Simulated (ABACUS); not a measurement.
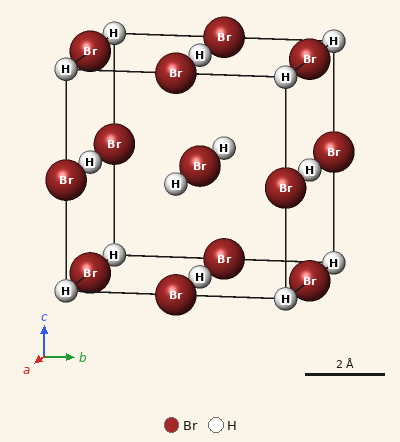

The structure (ball-and-stick view of the cell 4 times as large as that of the calculation, set on its symmetry axes, seen slightly off an axis).

# HBr: tune calculation (part 1 of 2)

The run: tune calculation of HBr (Fm-3m, 2 atoms in the cell). Method and program: Kohn-Sham DFT of a periodic cell, r2SCAN, PseudoDojo NC SR 0.4.1 PBEsol standard, no spin polarisation (ABACUS 3.10.1).

The structure derives from an entry of the Crystallography Open Database. It belongs to a series of runs on one base structure; here: ks_solver: scalapack_gvx.

Output
```
ABACUS v3.10.1

               Atomic-orbital Based Ab-initio Computation at UStc

 ------------------------------------------------------------------------------------

 READING GENERAL INFORMATION
                           global_out_dir = OUT.HBr/
                           global_in_card = INPUT
                               pseudo_dir = ./
                              orbital_dir = ./
                                    DSIZE = 4
                                    GSIZE = 1

 READING UNITCELL INFORMATION
                                    ntype = 2
                  lattice constant (Bohr) = 1.88973
              lattice constant (Angstrom) = 1

 READING ATOM TYPE 1
                               atom label = Br
                      L=0, number of zeta = 2
                      L=1, number of zeta = 2
                      L=2, number of zeta = 1
             number of atom for this type = 1

 READING ATOM TYPE 2
                               atom label = H
                      L=0, number of zeta = 2
                      L=1, number of zeta = 1
             number of atom for this type = 1

                        TOTAL ATOM NUMBER = 2
DIRECT COORDINATES
    atom                   x                   y                   z     mag                  vx                  vy                  vz
taud_Br1            0.5000000000        0.5000000000        0.5000000000  0.0000        0.0000000000        0.0000000000        0.0000000000
taud_H1            0.0000000000        0.0000000000        0.0000000000  0.0000        0.0000000000        0.0000000000        0.0000000000

                          Volume (Bohr^3) = 322.407
                             Volume (A^3) = 47.7757

 Lattice vectors: (Cartesian coordinate: in unit of a_0)
                   +0               +2.88               +2.88
                +2.88                  +0               +2.88
                +2.88               +2.88                  +0
 Reciprocal vectors: (Cartesian coordinate: in unit of 2 pi/a_0)
            -0.173611           +0.173611           +0.173611
            +0.173611           -0.173611           +0.173611
            +0.173611           +0.173611           -0.173611
 The esolver type has been set to : ksdft_lcao

                PAO radial cut off (Bohr) = 10

 Read in pseudopotential file is Br.upf
                     pseudopotential type = NC
          exchange-correlation functional = PBESOL
                 nonlocal core correction = 1
                        valence electrons = 7
                                     lmax = 2
                           number of zeta = 2
                     number of projectors = 6
                           L of projector = 0
                           L of projector = 0
                           L of projector = 1
                           L of projector = 1
                           L of projector = 2
                           L of projector = 2
 XC functional updated to : MGGA_X_R2SCAN+MGGA_C_R2SCAN
          exchange-correlation functional = MGGA_X_R2SCAN+MGGA_C_R2SCAN
                PAO radial cut off (Bohr) = 10

 Read in pseudopotential file is H.upf
                     pseudopotential type = NC
          exchange-correlation functional = PBESOL
                 nonlocal core correction = 0
                        valence electrons = 1
                                     lmax = 1
                           number of zeta = 1
                     number of projectors = 3
                           L of projector = 0
                           L of projector = 0
                           L of projector = 1
 XC functional updated to : MGGA_X_R2SCAN+MGGA_C_R2SCAN
          exchange-correlation functional = MGGA_X_R2SCAN+MGGA_C_R2SCAN
     initial pseudo atomic orbital number = 5

 SETUP THE ELECTRONS NUMBER
            electron number of element Br = 7
      total electron number of element Br = 7
             electron number of element H = 1
       total electron number of element H = 1
            AUTOSET number of electrons:  = 8
                           occupied bands = 4
                                   NLOCAL = 18
                                   NBANDS = 8
                                   NBANDS = 8
                                   NLOCAL = 18

 SETUP THE PLANE WAVE BASIS
 energy cutoff for charge/potential (unit:Ry) = 400
            fft grid for charge/potential = [ 50, 50, 50 ]
                        fft grid division = [ 5, 5, 5 ]
        big fft grid for charge/potential = [ 10, 10, 10 ]
                                     nbxx = 300
                                     nrxx = 37500

 SETUP PLANE WAVES FOR CHARGE/POTENTIAL
                    number of plane waves = 43655
                         number of sticks = 1639

 PARALLEL PW FOR CHARGE/POTENTIAL
     PROC   COLUMNS(POT)             PW
        1            410          10915
        2            410          10915
        3            410          10913
        4            409          10912
 --------------- sum -------------------
        4           1639          43655
                            number of |g| = 402
                                  max |g| = 36.169
                                  min |g| = 0

----------- Double Check Mixing Parameters Begin ------------
mixing_type: broyden
mixing_beta: 0.7
mixing_gg0: 1
mixing_gg0_min: 0.1
mixing_ndim: 8
----------- Double Check Mixing Parameters End ------------

 LATTICE VECTORS: (CARTESIAN COORDINATE: IN UNIT OF A0)
                   +0               +2.88               +2.88
                +2.88                  +0               +2.88
                +2.88               +2.88                  +0
                       right hand lattice = 1
                                   NORM_A = 4.07294
                                   NORM_B = 4.07294
                                   NORM_C = 4.07294
                           ALPHA (DEGREE) = 60
                           BETA  (DEGREE) = 60
                           GAMMA (DEGREE) = 60

 The lattice vectors have been changed (STRU_SIMPLE.cif)

(for optimal symmetric configuration:)
                             BRAVAIS TYPE = 3
                     BRAVAIS LATTICE NAME = 03. Cubic F (face-centered)
                                    ibrav = 3
                                    IBRAV = 3
                                  BRAVAIS = FACE CENTERED CUBIC
                       LATTICE CONSTANT A = 5.76
Original cell was already a primitive cell.
                        ROTATION MATRICES = 48
              PURE POINT GROUP OPERATIONS = 48
                   SPACE GROUP OPERATIONS = 48
                              POINT GROUP = O_h
               POINT GROUP IN SPACE GROUP = O_h

 SETUP K-POINTS
                                    nspin = 1
                   Input type of k points = Monkhorst-Pack(Gamma)
                                   nkstot = 216
                       right hand lattice = 1
(for reciprocal lattice: )
                             BRAVAIS TYPE = 2
                     BRAVAIS LATTICE NAME = 02. Cubic I (body-centered)
                                    ibrav = 2
                       right hand lattice = 1
(for k-lattice: )
                             BRAVAIS TYPE = 2
                     BRAVAIS LATTICE NAME = 02. Cubic I (body-centered)
                                    ibrav = 2
                       right hand lattice = 1
                        ROTATION MATRICES = 48
                               nkstot_ibz = 16
K-POINTS REDUCTION ACCORDING TO SYMMETRY
     IBZ    DIRECT_X    DIRECT_Y    DIRECT_Z  WEIGHT  ibz2bz
       1  0.00000000  0.00000000  0.00000000  0.0046       0
       2  0.16666667  0.16666667  0.16666667  0.0370       1
       3  0.33333333  0.33333333  0.33333333  0.0370       2
       4  0.50000000  0.50000000  0.50000000  0.0185       3
       5  0.16666667  0.16666667  0.00000000  0.0278       7
       6  0.33333333  0.33333333  0.16666667  0.1111       8
       7  0.50000000  0.50000000  0.33333333  0.1111       9
       8  0.50000000  0.33333333  0.33333333  0.1111      10
       9  0.33333333  0.16666667  0.16666667  0.0556      11
      10  0.33333333  0.33333333  0.00000000  0.0278      14
      11  0.50000000  0.50000000  0.16666667  0.1111      15
      12 -0.33333333  0.33333333  0.33333333  0.0556      16
      13  0.50000000  0.50000000  0.00000000  0.0139      21
      14  0.50000000  0.33333333  0.16666667  0.1111      51
      15  0.50000000  0.33333333 -0.33333333  0.1111      52
      16  0.50000000  0.33333333 -0.16666667  0.0556      58

                               nkstot now = 16
[... K-POINTS DIRECT COORDINATES: 16 rows ...]

           k-point number in this process = 16
       minimum distributed K point number = 16
[... stars of the k points ...]

[... K-POINTS CARTESIAN COORDINATES: 16 rows ...]

[... K-POINTS DIRECT COORDINATES: 16 rows ...]

 SETUP PLANE WAVES FOR WAVE FUNCTIONS
     energy cutoff for wavefunc (unit:Ry) = 100
              fft grid for wave functions = [ 50, 50, 50 ]
                    number of plane waves = 6735
                         number of sticks = 475

 PARALLEL PW FOR WAVE FUNCTIONS
     PROC   COLUMNS(POT)             PW
        1            118           1684
        2            119           1683
        3            119           1684
        4            119           1684
 --------------- sum -------------------
        4            475           6735

 SET NONLOCAL PSEUDOPOTENTIAL PROJECTORS
 SET NONLOCAL PSEUDOPOTENTIAL PROJECTORS
 max number of nonlocal projetors among all species is 6

 -------------------------------------------
 SELF-CONSISTENT
 -------------------------------------------

 SETUP SEARCHING RADIUS FOR PROGRAM TO SEARCH ADJACENT ATOMS
                  longest orb rcut (Bohr) = 7
   longest nonlocal projector rcut (Bohr) = 1.94
                     search radius (Bohr) = 17.9
              searching radius is (Bohr)) = 17.9
         searching radius unit is (Bohr)) = 1.89
                         PeriodicBoundary = 1
                        Radius(unit:lat0) = 9.46
                                   glayer = [ 4, 4, 4 ]
                             glayer_minus = [ 3, 3, 3 ]

Find the coordinate range of the input atom(unit:lat0).
                                  min_tau = [ -17.3, -17.3, -17.3 ]
                                  max_tau = [ 20.2, 20.2, 20.2 ]
                                BoxNumber = [ 7, 7, 7 ]

 SETUP EXTENDED REAL SPACE GRID FOR GRID INTEGRATION
                          real space grid = [ 50, 50, 50 ]
                 big cell numbers in grid = [ 10, 10, 10 ]
             meshcell numbers in big cell = [ 5, 5, 5 ]
                        extended fft grid = [ 12, 12, 12 ]
                dimension of extened grid = [ 35, 35, 35 ]
                            UnitCellTotal = 125
              Atom number in sub-FFT-grid = 2
    Local orbitals number in sub-FFT-grid = 18
                                ParaV.nnr = 3835
                                 init_chg = atomic

 LCAO ALGORITHM --------------- ION=   1  ELEC=   1--------------------------------

 Density error is 0.0999306937859
----------------------------------------------------------
     Energy           Rydberg                 eV
----------------------------------------------------------
 E_KohnSham     -33.0804726462       -450.0829205212
 E_Harris       -32.4787069261       -441.8954778671
 E_Fermi        -0.0727968413        -0.9904518381
----------------------------------------------------------

 LCAO ALGORITHM --------------- ION=   1  ELEC=   2--------------------------------

 Density error is 0.0899180319731
----------------------------------------------------------
     Energy           Rydberg                 eV
----------------------------------------------------------
 E_KohnSham     -33.0918422301       -450.2376116471
 E_Harris       -33.6429690768       -457.7360770822
 E_Fermi        -0.0341605094        -0.4647775741
----------------------------------------------------------

 LCAO ALGORITHM --------------- ION=   1  ELEC=   3--------------------------------

 Density error is 0.0152622956547
----------------------------------------------------------
     Energy           Rydberg                 eV
----------------------------------------------------------
 E_KohnSham     -33.1025326263       -450.3830619485
 E_Harris       -32.9991011613       -448.9758046719
 E_Fermi        -0.0606344423        -0.8249739103
----------------------------------------------------------

 LCAO ALGORITHM --------------- ION=   1  ELEC=   4--------------------------------

 Density error is 0.00254956239018
----------------------------------------------------------
     Energy           Rydberg                 eV
----------------------------------------------------------
 E_KohnSham     -33.1028495371       -450.3873737409
 E_Harris       -33.1186878227       -450.6028646714
 E_Fermi        -0.0584303187        -0.7949852708
----------------------------------------------------------

 LCAO ALGORITHM --------------- ION=   1  ELEC=   5--------------------------------

 Density error is 0.000405402206817
----------------------------------------------------------
     Energy           Rydberg                 eV
```

The ABACUS run behind this (2 atoms in its input) took 3.9 s (wall time) on 4 MPI ranks of AMD EPYC 9R45 (Zen 5). Command: `OMP_NUM_THREADS=1 mpirun -np 4 abacus > log`. The host was shared with other jobs.
